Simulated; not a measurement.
**Energy of Pb along a strain of the cell**

System: Pb (2 atoms in the cell).
Method: Kohn-Sham DFT of a periodic cell, PBEsol, all-electron LAPW, scalar-relativistic, no spin polarisation.

The 5 runs differ only in the geometry, by a strain of the cell at fixed fractional positions. Against run 3, the strain is εxx = η and εyy = η. The structure derives from a Materials Project entry.

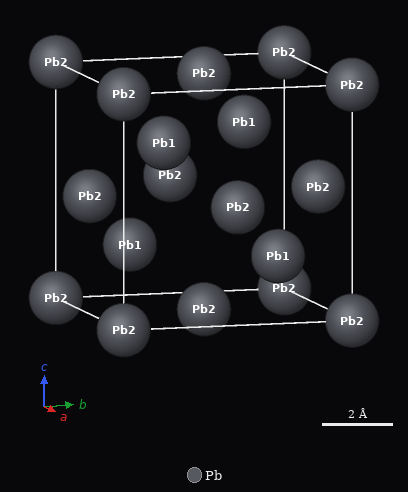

Figure 1. The structure of run 3 (spheres-only view of the cell 4 times as large as that of the calculation, set on its symmetry axes, seen slightly off an axis; atoms are numbered from 1 in the order of the input).

### Input of run 3
```yaml
crystal:
  lattice:
    - [0.0, 3.4390000555, 3.4390000555]
    - [3.4390000555, 0.0, 3.4390000555]
    - [3.4390000555, 3.4390000555, 0.0]
  atoms:
    - { symbol: Pb, position: [0.25, 0.25, 0.25] }
    - { symbol: Pb, position: [0.0, 0.0, 0.0] }
kpoints:
  mp_grid: { grid: [7, 7, 7] }
scf:
  occupations: { method: fermi_dirac, width: 0.05 }
hamiltonian:
  xc: pbesol
  pseudopotentials: { kind: all_electron, lapw: { basis_error: 0.001 } }
output:
  forces: true
  stress: true
  eigenvalues: true
```

Command:
```bash
dft run input.yaml --threads 1 --pin off --max-ram 3072MiB --backend cpu --events-out ev --progress --plain --runs-dir out
```

Run 2 differs from it as follows:
```diff
-    - [0.0, 3.4390000555, 3.4390000555]
-    - [3.4390000555, 0.0, 3.4390000555]
-    - [3.4390000555, 3.4390000555, 0.0]
+    - [0.0, 3.3702200544, 3.4390000555]
+    - [3.3702200544, 0.0, 3.4390000555]
+    - [3.3702200544, 3.3702200544, 0.0]
```

### Results, with one run withheld

| run | strain parameter η (%) | free energy per atom, from the lowest run given (meV) | pressure (GPa) |
| --- | --- | --- | --- |
| 1 | −4.0000 | 39.00 | 3.65 |
| 2 | −2.0000 | ? | ? |
| 3 | 0.0000 | 0.00 | 0.46 |
| 4 | 2.0000 | 1.87 | −0.72 |
| 5 | 4.0000 | 15.70 | −1.69 |

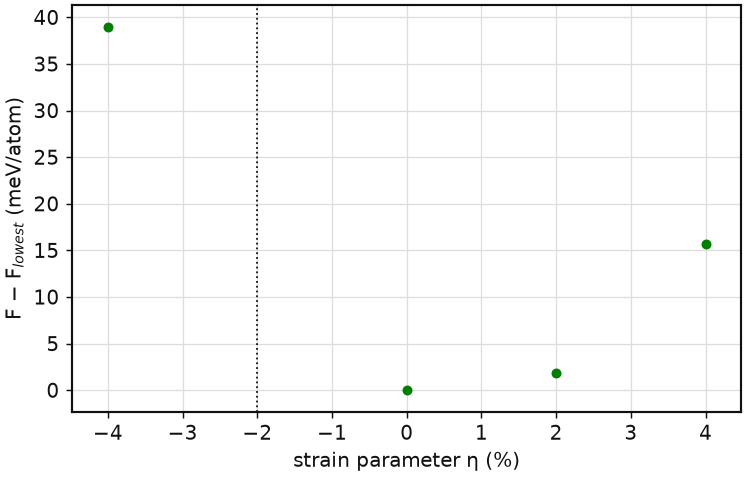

Figure 2. Free energy per atom of the runs given; the dotted line marks run 2.

What should run 2 give?

A quadratic polynomial in the coordinate, fitted to the 4 runs given, misses them by at most 0.50 meV per atom. With x = η − 0.5000, it reads F = −0.64401 − 1.1914 x + 1.6899 x² (meV per atom). At run 2 it gives 12.90 meV per atom, and the run itself gives 11.70. The fit has its minimum at η = 0.8525 %. So low a polynomial doesn't follow these energies more closely.

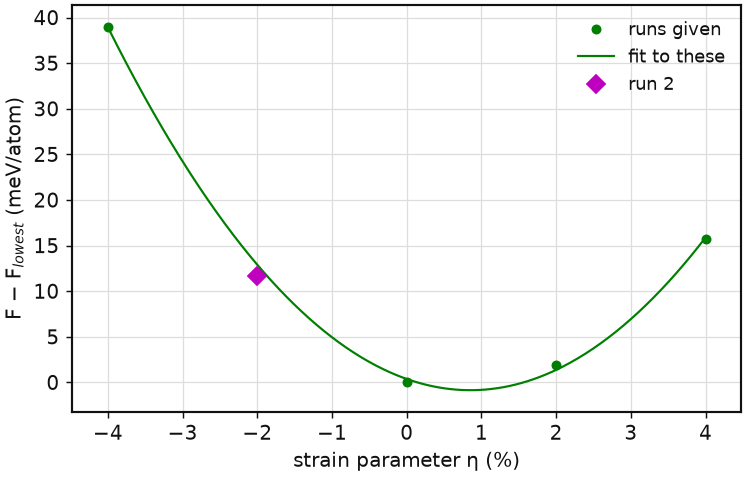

Figure 3. The fit and the withheld run.

### Output, shortened to warnings, some set-up lines, iterations and results (run 2)
```
Basis set: ecut = 238.91621677196153 eV, 645 PW (Γ), exchange–correlation at level 2
Symmetry: 16 space group operations
k-points: 40 of 343
Initial density: superposition of atomic densities (chi_scale 0.1, normalization cell)
[...]
SCF iter   1: F=—  HF=-1135829.691482 eV  |F-HF|=—  |Δ(HF+E_count)|=         —  Δρ=1.16e-2  dr2=1.39e-1  ethr=1.93e-4  ⟨swp⟩=2.8  Hψ=10800  notcnv=0
SCF iter   2: F=—  HF=-1135829.669332 eV  |F-HF|=—  |Δ(HF+E_count)|=   2.21e-2  Δρ=8.40e-3  dr2=9.77e-2  ethr=1.93e-4  ⟨swp⟩=2.0  Hψ=4957  notcnv=0
SCF iter   3: F=—  HF=-1135829.654530 eV  |F-HF|=—  |Δ(HF+E_count)|=   1.48e-2  Δρ=1.53e-3  dr2=1.81e-3  ethr=2.53e-6  ⟨swp⟩=2.0  Hψ=8803  notcnv=0
SCF iter   4: F=—  HF=-1135829.650406 eV  |F-HF|=—  |Δ(HF+E_count)|=   4.12e-3  Δρ=3.29e-4  dr2=9.69e-5  ethr=2.52e-6  ⟨swp⟩=2.5  Hψ=4946  notcnv=0
SCF iter   5: F=—  HF=-1135829.650548 eV  |F-HF|=—  |Δ(HF+E_count)|=   1.42e-4  Δρ=9.02e-5  dr2=7.58e-6  ethr=1.35e-7  ⟨swp⟩=3.0  Hψ=5084  notcnv=0
SCF iter   6: F=—  HF=-1135829.650548 eV  |F-HF|=—  |Δ(HF+E_count)|=   6.94e-7  Δρ=1.10e-5  dr2=1.09e-7  ethr=1.05e-8  ⟨swp⟩=3.0  Hψ=5088  notcnv=0
SCF iter   7: F=-1135829.650548 eV  HF=-1135829.650548 eV  |F-HF|=1.16e-9  |Δ(HF+E_count)|=   3.31e-7  Δρ=1.46e-6  dr2=1.54e-9  ethr=1.51e-10  ⟨swp⟩=3.0  Hψ=5088  notcnv=0
SCF 1 converged in 7 iterations: F = -1135829.650548 eV  dr2 = 1.54e-9
SCF converged after 7 iterations
Free energy (F): -1135829.650548 eV
Harris-Foulkes:  -1135829.650548 eV  (|F-HF|=1.16e-9)
Internal energy: -1135829.645135 eV  (E = F + TS)
E sigma→0 (E₀):  -1135829.647841 eV
Entropy (-TS):   -0.005413 eV (-2.707 meV/atom)
Fermi energy:    11.033399 eV
--- Per-component energies (eV) ---
  E_band       = -4722.529571
  E_kinetic    = 1309464.526079
  E_xc         = -20855.652491
  E_electrostatic = -2424438.518723  (all electrons and nuclei)
  E_smearing   = -0.005413  (= −TS)
  E_closure    = 0.000000  (closes the sum)
  E_atoms      = -1135822.357311  (free atoms, spherical and without spin; not in F)
  Σ components = -1135829.650548   (vs F -1135829.650548, Δ=0.00e0)
  Basis errors (estimates in eV, not in F): energy 4.2e-4 per atom: plane waves 3.9e-4 (2.3e-4 summed), levels above the bands 2.7e-75, relativity 8.7e-9, radial functions 3.1e-5, core shells 3.2e-7; eigenvalues (radial functions only) 4.1e-7; not estimated: angular momenta, meshes, grids; target …
--- Forces (eV/Å), atoms counted from 1 ---
  atom   1  Pb    -0.00000000     0.00000000     0.00000000
  atom   2  Pb    -0.00000000     0.00000000    -0.00000000
  max |Σ_I F_I| component: 8.67e-19 eV/Å
--- Stress (GPa, compression-positive) ---
        1.920684       0.000000      -0.000000
        0.000000       1.920684      -0.000000
       -0.000000      -0.000000       1.860062
  P = ⅓ Tr σ = 1.9005 GPa (19.005 kbar)
```

Notes: Spin–orbit coupling is left out, which matters for Pb.

Cost: 5 timed runs behind this (PBEsol single point; inputs of 2 atoms) needed 10 to 20 s of wall time each (median 15 s), on one thread of Intel Xeon Platinum 8488C (Sapphire Rapids). The hosts were shared with other jobs. The program was a development build.
